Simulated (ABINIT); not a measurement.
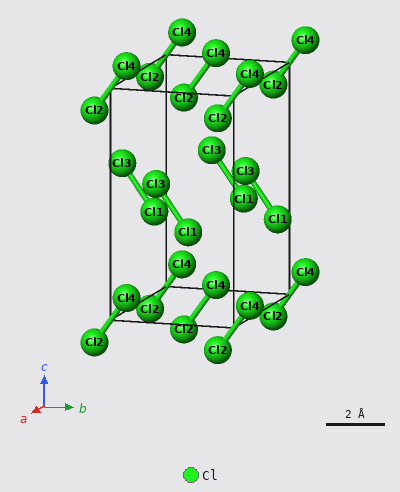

Figure 1. The structure (ball-and-stick view of the cell 2 times as large as that of the calculation, set on its symmetry axes, seen slightly off an axis; atoms are numbered from 1 in the order of the input). An atom can appear more than once, as a periodic image.

Run report: Cl, effective mass calculation (part 1 of 3)

- system: Cl (Cmce, 4 atoms in the cell)
- method: Kohn-Sham DFT of a periodic cell, PBEsol, PseudoDojo NC SR PBEsol v0.4.1 standard, no spin polarisation (ABINIT 10.8.3)

The structure derives from an entry of the Crystallography Open Database.

**Input file**
```
# Datasets
ndtset 3

# Pseudopotentials
pp_dirpath "./"
pseudos "Cl.upf"

# Structure
acell 7.307530852 7.307530852 15.5146514832
rprim
     0.8132964174    -0.5818495832     0.0000000000
     0.8132964174     0.5818495832     0.0000000000
     0.0000000000     0.0000000000     1.0000000000
ntypat 1
znucl 17
natom 4
typat 1 1 1 1
chkprim 0
chksymtnons 0
tolsym 1.0e-6
xred
   0.3700000000   0.6300000000   0.4000000000
   0.1300000000   0.8700000000   0.9000000000
   0.6300000000   0.3700000000   0.6000000000
   0.8700000000   0.1300000000   0.1000000000

# Plane-wave basis
ecut 25.0

# Exchange and correlation
ixc -116133

# Bands and occupations
occopt 1

# SCF cycle
nstep 80
diemac 6.0

# Output
iomode 3
prteig 0
prtebands 0

# Dataset 1: ground state
kptopt1 1
ngkpt1 5 5 3
nshiftk1 1
shiftk1 0.0 0.0 0.0
nband1 14
tolvrs1 1.0e-14
prtden1 1
prtwf1 0

# Datasets 2 and 3: the band edges
kptopt2 0
nkpt2 2
kpt2
  -0.4000000000 0.4000000000 0.0
  0.0 0.0 0.0
istwfk2 2*1
nband2 20
getden2 1
kptopt3 0
nkpt3 2
kpt3
  -0.4000000000 0.4000000000 0.0
  0.0 0.0 0.0
istwfk3 2*1
nband3 20
getden3 1

# Dataset 2: bands at fixed density
iscf2 -2
nbdbuf2 2
tolwfr2 1.0e-20
nstep2 200

# Dataset 3: effective masses
iscf3 -3
getwfk3 2
rfelfd3 2
rfdir3 1 1 1
nqpt3 1
qpt3 0.0 0.0 0.0
tolwfr3 1.0e-20
nbdbuf3 2
nstep3 200
efmas3 1
efmas_bands3 14 14 15 15
efmas_calc_dirs3 1
efmas_n_dirs3 5
efmas_dirs3
  1 0 0
  0 1 0
  0 0 1
  1 1 0
  1 1 1
efmas_ntheta3 60
prtwf3 0
prtden3 0
prtpot3 0
```

Run as:
```bash
abinit run.abi > log 2>&1
```

**The program's output**
```
.Version 10.8.3 of ABINIT
 DATASET    1 : space group Cm c a (# 64); Bravais oC (1-face-center ortho.)
================================================================================
 Values of the parameters that define the memory need for DATASET  1.
     intxc =       0    ionmov =       0      iscf =       7    lmnmax =       6
     lnmax =       6     mgfft =      72  mpssoang =       3    mqgrid =    3493
     natom =       4  nloc_mem =       1    nspden =       1   nspinor =       1
    nsppol =       1      nsym =       8    n1xccc =    2501    ntypat =       1
    occopt =       1   xclevel =       2
       mpw =        4705          nfft =       93312          nkpt =          18
================================================================================
================================================================================

 DATASET    2 : space group Cm c a (# 64); Bravais oC (1-face-center ortho.)
================================================================================
 Values of the parameters that define the memory need for DATASET  2.
     intxc =       0    ionmov =       0      iscf =      -2    lmnmax =       6
     lnmax =       6     mgfft =      72  mpssoang =       3    mqgrid =    3493
     natom =       4  nloc_mem =       1    nspden =       1   nspinor =       1
    nsppol =       1      nsym =       8    n1xccc =    2501    ntypat =       1
    occopt =       1   xclevel =       2
       mpw =        4696          nfft =       93312          nkpt =           2
================================================================================
================================================================================

 DATASET    3 : space group Cm c a (# 64); Bravais oC (1-face-center ortho.)
================================================================================
 Values of the parameters that define the memory need for DATASET  3 (RF).
     intxc =       0      iscf =      -3    lmnmax =      18     lnmax =       6
     mgfft =      72  mpssoang =       3    mqgrid =    3493     natom =       4
  nloc_mem =       1    nspden =       1   nspinor =       1    nsppol =       1
      nsym =       8    n1xccc =    2501    ntypat =       1    occopt =       1
   xclevel =       2
      nfft =       93312          nkpt =           2
================================================================================
================================================================================

--------------------------------------------------------------------------------
------------- Echo of variables that govern the present computation ------------
--------------------------------------------------------------------------------
 -outvars: echo values of preprocessed input variables --------
            acell      7.3075308520E+00  7.3075308520E+00  1.5514651483E+01 Bohr
              amu      3.54527000E+01
          chkprim           0
      chksymtnons           0
           diemac      6.00000000E+00
             ecut      2.50000000E+01 Hartree
           getden1          0
           getden2          1
           getden3          1
           getwfk1          0
           getwfk2          0
           getwfk3          2
             iscf1          7
             iscf2         -2
             iscf3         -3
              ixc     -116133
           jdtset        1    2    3
           kptopt1          1
           kptopt2          0
           kptopt3          0
         kptrlatt        5    0    0      0    5    0      0    0    3
          kptrlen1     3.65376543E+01
          kptrlen2     3.00000000E+01
          kptrlen3     3.00000000E+01
            natom           4
            nband1         14
            nband2         20
            nband3         20
           nbdbuf1          0
           nbdbuf2          2
           nbdbuf3          2
           ndtset           3
            ngfft          36      36      72
             nkpt1         18
             nkpt2          2
             nkpt3          2
             nqpt1          0
             nqpt2          0
             nqpt3          1
            nstep1         80
            nstep2        200
            nstep3        200
             nsym           8
           ntypat           1
        optdriver1          0
        optdriver2          0
        optdriver3          1
           prtden1          1
           prtden2          1
           prtden3          0
        prtebands           0
           prteig           0
            prtwf1          0
            prtwf2          1
            prtwf3          0
           rfelfd1          0
           rfelfd2          0
           rfelfd3          2
            rprim      8.1329641740E-01 -5.8184958320E-01  0.0000000000E+00
                       8.1329641740E-01  5.8184958320E-01  0.0000000000E+00
                       0.0000000000E+00  0.0000000000E+00  1.0000000000E+00
           shiftk1     0.00000000E+00  0.00000000E+00  0.00000000E+00
           shiftk2     5.00000000E-01  5.00000000E-01  5.00000000E-01
           shiftk3     5.00000000E-01  5.00000000E-01  5.00000000E-01
          spgroup          64
           tolsym      1.00000000E-06
           tolvrs1     1.00000000E-14
           tolvrs2     0.00000000E+00
           tolvrs3     0.00000000E+00
           tolwfr1     0.00000000E+00
           tolwfr2     1.00000000E-20
           tolwfr3     1.00000000E-20
            typat      1  1  1  1
           useylm1          0
           useylm2          0
           useylm3          1
           xangst      3.1449999979E+00  5.8499999961E-01  3.2839999978E+00
                       3.1449999979E+00  1.6649999989E+00  7.3889999950E+00
                       3.1449999979E+00 -5.8499999961E-01  4.9259999967E+00
                       3.1449999979E+00 -1.6649999989E+00  8.2099999944E-01
            xcart      5.9431886620E+00  1.1054897829E+00  6.2058605933E+00
                       5.9431886620E+00  3.1463939975E+00  1.3963186335E+01
                       5.9431886620E+00 -1.1054897829E+00  9.3087908899E+00
                       5.9431886620E+00 -3.1463939975E+00  1.5514651483E+00
             xred      3.7000000000E-01  6.3000000000E-01  4.0000000000E-01
                       1.3000000000E-01  8.7000000000E-01  9.0000000000E-01
                       6.3000000000E-01  3.7000000000E-01  6.0000000000E-01
                       8.7000000000E-01  1.3000000000E-01  1.0000000000E-01
            znucl       17.00000

================================================================================

 chkinp: Checking input parameters for consistency, jdtset=   1.

 chkinp: Checking input parameters for consistency, jdtset=   2.

 chkinp: Checking input parameters for consistency, jdtset=   3.

================================================================================
== DATASET  1 ==================================================================

--- !DatasetInfo
iteration_state: {dtset: 1, }
dimensions: {natom: 4, nkpt: 18, mband: 14, nsppol: 1, nspinor: 1, nspden: 1, mpw: 4705, }
cutoff_energies: {ecut:  25.0, pawecutdg:  -1.0, }
electrons: {nelect:   2.80000000E+01, charge:   0.00000000E+00, occopt:   1.00000000E+00, tsmear:   1.00000000E-02, }
meta: {optdriver: 0, ionmov: 0, optcell: 0, iscf: 7, paral_kgb: 0, }
...

 Real(R)+Recip(G) space primitive vectors, cartesian coordinates (Bohr,Bohr^-1):
 R(1)=  5.9431887 -4.2518838  0.0000000  G(1)=  0.0841299 -0.1175949  0.0000000
 R(2)=  5.9431887  4.2518838  0.0000000  G(2)=  0.0841299  0.1175949  0.0000000
 R(3)=  0.0000000  0.0000000 15.5146515  G(3)=  0.0000000  0.0000000  0.0644552
 Unit cell volume ucvol=  7.8410265E+02 bohr^3
 Angles (23,13,12)=  9.00000000E+01  9.00000000E+01  7.11614758E+01 degrees

 getcut: wavevector=  0.0000  0.0000  0.0000  ngfft=  36  36  72
         ecut(hartree)=     25.000   => boxcut(ratio)=   2.06184

--- Pseudopotential description ------------------------------------------------
- pspini: atom type   1  psp file is ./Cl.upf
  17.00000   7.00000  180301                  znucl, zion, pspdat
12 -116133 2 -1 1028                          pspcod,pspxc,lmax,lloc,mmax
     nproj     2     2     2

   1.00298273E+03                                ecore*ucvol(ha*bohr**3)
--------------------------------------------------------------------------------

================================================================================

--- !BeginCycle
iteration_state: {dtset: 1, }
solver: {iscf: 7, nstep: 80, nline: 4, wfoptalg: 0, }
tolerances: {tolvrs: 1.00E-14, }
...

     iter   Etot(hartree)      deltaE(h)  residm     vres2
 ETOT  1  -65.347050061315    -6.535E+01 3.698E-02 1.477E+01
 ETOT  2  -65.428462837427    -8.141E-02 1.584E-03 2.398E+00
 ETOT  3  -65.428930951445    -4.681E-04 2.005E-05 1.676E-01
 ETOT  4  -65.428990916871    -5.997E-05 2.006E-06 4.054E-02
 ETOT  5  -65.428999561223    -8.644E-06 1.549E-07 1.938E-03
 ETOT  6  -65.428999786782    -2.256E-07 3.753E-09 5.843E-05
 ETOT  7  -65.428999798305    -1.152E-08 3.073E-10 2.318E-06
 ETOT  8  -65.428999799188    -8.833E-10 2.511E-11 1.677E-07
 ETOT  9  -65.428999799264    -7.564E-11 1.972E-12 1.975E-08
 ETOT 10  -65.428999799271    -6.594E-12 2.113E-13 2.311E-10
 ETOT 11  -65.428999799270     1.108E-12 1.286E-14 2.505E-11
 ETOT 12  -65.428999799273    -3.268E-12 1.335E-15 2.431E-12
 ETOT 13  -65.428999799270     2.387E-12 1.011E-16 2.011E-14
 ETOT 14  -65.428999799272    -1.165E-12 1.279E-17 2.306E-14
 ETOT 15  -65.428999799270     1.222E-12 6.993E-19 2.173E-16

 At SCF step   15       vres2   =  2.17E-16 < tolvrs=  1.00E-14 =>converged.

 Cartesian components of stress tensor (hartree/bohr^3)
  sigma(1 1)= -1.24341869E-06  sigma(3 2)=  0.00000000E+00
  sigma(2 2)=  4.47643372E-05  sigma(3 1)=  0.00000000E+00
  sigma(3 3)=  6.33983382E-05  sigma(2 1)=  0.00000000E+00

--- !ResultsGS
iteration_state: {dtset: 1, }
comment   : Summary of ground state results
lattice_vectors:
- [  5.9431887,  -4.2518838,   0.0000000, ]
- [  5.9431887,   4.2518838,   0.0000000, ]
- [  0.0000000,   0.0000000,  15.5146515, ]
lattice_lengths: [   7.30753,    7.30753,   15.51465, ]
lattice_angles: [ 90.000,  90.000,  71.161, ] # degrees, (23, 13, 12)
lattice_volume:   7.8410265E+02
convergence: {deltae:  1.222E-12, res2:  2.173E-16, residm:  6.993E-19, diffor: null, }
etotal    :  -6.54289998E+01
entropy   :   0.00000000E+00
fermie    :  -3.03429241E-02
cartesian_stress_tensor: # hartree/bohr^3
- [ -1.24341869E-06,   0.00000000E+00,   0.00000000E+00, ]
- [  0.00000000E+00,   4.47643372E-05,   0.00000000E+00, ]
- [  0.00000000E+00,   0.00000000E+00,   6.33983382E-05, ]
pressure_GPa:  -1.0486E+00
xred      :
- [  3.7000E-01,   6.3000E-01,   4.0000E-01, Cl]
- [  1.3000E-01,   8.7000E-01,   9.0000E-01, Cl]
- [  6.3000E-01,   3.7000E-01,   6.0000E-01, Cl]
- [  8.7000E-01,   1.3000E-01,   1.0000E-01, Cl]
cartesian_forces: # hartree/bohr
- [  1.78257718E-19,  -3.39530777E-03,   1.40355853E-03, ]
- [  3.65916161E-19,   3.39530777E-03,   1.40355853E-03, ]
- [ -3.59649011E-19,   3.39530777E-03,  -1.40355853E-03, ]
- [ -1.84524868E-19,  -3.39530777E-03,  -1.40355853E-03, ]
force_length_stats: {min:   3.67397488E-03, max:   3.67397488E-03, mean:   3.67397488E-03, }
...

 Integrated electronic density in atomic spheres:
 ------------------------------------------------
 Atom  Sphere_radius  Integrated_density
    1        2.00000          4.97709223
    2        2.00000          4.97709223
    3        2.00000          4.97709223
    4        2.00000          4.97709223
================================================================================

 ----iterations are completed or convergence reached----

 Mean square residual over all n,k,spin=   75.400E-21; max=  69.927E-20
 reduced coordinates (array xred) for    4 atoms
       0.370000000000      0.630000000000      0.400000000000
       0.130000000000      0.870000000000      0.900000000000
       0.630000000000      0.370000000000      0.600000000000
       0.870000000000      0.130000000000      0.100000000000
 rms dE/dt=  1.7234E-02; max dE/dt=  2.1776E-02; dE/dt below (all hartree)
    1      -0.014436454019      0.014436454019     -0.021775721496
    2       0.014436454019     -0.014436454019     -0.021775721496
    3       0.014436454019     -0.014436454019      0.021775721496
    4      -0.014436454019      0.014436454019      0.021775721496

 cartesian coordinates (angstrom) at end:
    1      3.14499999787884     0.58499999960992     3.28399999777684
    2      3.14499999787884     1.66499999888977     7.38899999499790
    3      3.14499999787884    -0.58499999960992     4.92599999666526
    4      3.14499999787884    -1.66499999888977     0.82099999944421

 cartesian forces (hartree/bohr) at end:
    1      0.00000000000000    -0.00339530776568     0.00140355853430
    2      0.00000000000000     0.00339530776568     0.00140355853430
    3     -0.00000000000000     0.00339530776568    -0.00140355853430
    4     -0.00000000000000    -0.00339530776568    -0.00140355853430
 frms,max,avg= 2.1211704E-03 3.3953078E-03   0.000E+00  0.000E+00  0.000E+00 h/b

 cartesian forces (eV/Angstrom) at end:
    1      0.00000000000000    -0.17459374514799     0.07217388170681
    2      0.00000000000000     0.17459374514799     0.07217388170681
    3     -0.00000000000000     0.17459374514799    -0.07217388170681
    4     -0.00000000000000    -0.17459374514799    -0.07217388170681
 frms,max,avg= 1.0907497E-01 1.7459375E-01   0.000E+00  0.000E+00  0.000E+00 e/A
 length scales=  7.307530852000  7.307530852000 15.514651483200 bohr
              =  3.866978792226  3.866978792226  8.209999994442 angstroms
 Fermi (or HOMO) energy (hartree) =  -0.03034   Average Vxc (hartree)=  -0.29540
 Eigenvalues (hartree) for nkpt=  18  k points:
 kpt#   1, nband= 14, wtk=  0.01333, kpt=  0.0000  0.0000  0.0000 (reduced coord)
  -0.64114   -0.63367   -0.49335   -0.47324   -0.22767   -0.19762   -0.12773   -0.12288
  -0.10993   -0.10962   -0.05659   -0.04534   -0.03563   -0.03220
 prteigrs : prtvol=0 or 1, do not print more k-points.

--- !EnergyTerms
iteration_state     : {dtset: 1, }
comment             : Components of total free energy in Hartree
kinetic             :  2.20444122237854E+01
hartree             :  1.25354682191935E+01
xc                  : -1.75915922514117E+01
Ewald energy        : -4.52935173530846E+01
psp_core            :  1.27914722382831E+00
local_psp           : -4.73589142812716E+01
non_local_psp       :  8.95599641969026E+00
total_energy        : -6.54289997992704E+01
total_energy_eV     : -1.78041378522616E+03
band_energy         : -6.76888330686733E+00
...

 Cartesian components of stress tensor (hartree/bohr^3)
  sigma(1 1)= -1.24341869E-06  sigma(3 2)=  0.00000000E+00
  sigma(2 2)=  4.47643372E-05  sigma(3 1)=  0.00000000E+00
  sigma(3 3)=  6.33983382E-05  sigma(2 1)=  0.00000000E+00

-Cartesian components of stress tensor (GPa)         [Pressure= -1.0486E+00 GPa]
- sigma(1 1)= -3.65826409E-02  sigma(3 2)=  0.00000000E+00
- sigma(2 2)=  1.31701227E+00  sigma(3 1)=  0.00000000E+00
- sigma(3 3)=  1.86524351E+00  sigma(2 1)=  0.00000000E+00

================================================================================
== DATASET  2 ==================================================================

--- !DatasetInfo
iteration_state: {dtset: 2, }
dimensions: {natom: 4, nkpt: 2, mband: 20, nsppol: 1, nspinor: 1, nspden: 1, mpw: 4696, }
cutoff_energies: {ecut:  25.0, pawecutdg:  -1.0, }
electrons: {nelect:   2.80000000E+01, charge:   0.00000000E+00, occopt:   1.00000000E+00, tsmear:   1.00000000E-02, }
meta: {optdriver: 0, ionmov: 0, optcell: 0, iscf: -2, paral_kgb: 0, }
...

 mkfilename : getden/=0, take file _DEN from output of DATASET   1.
```
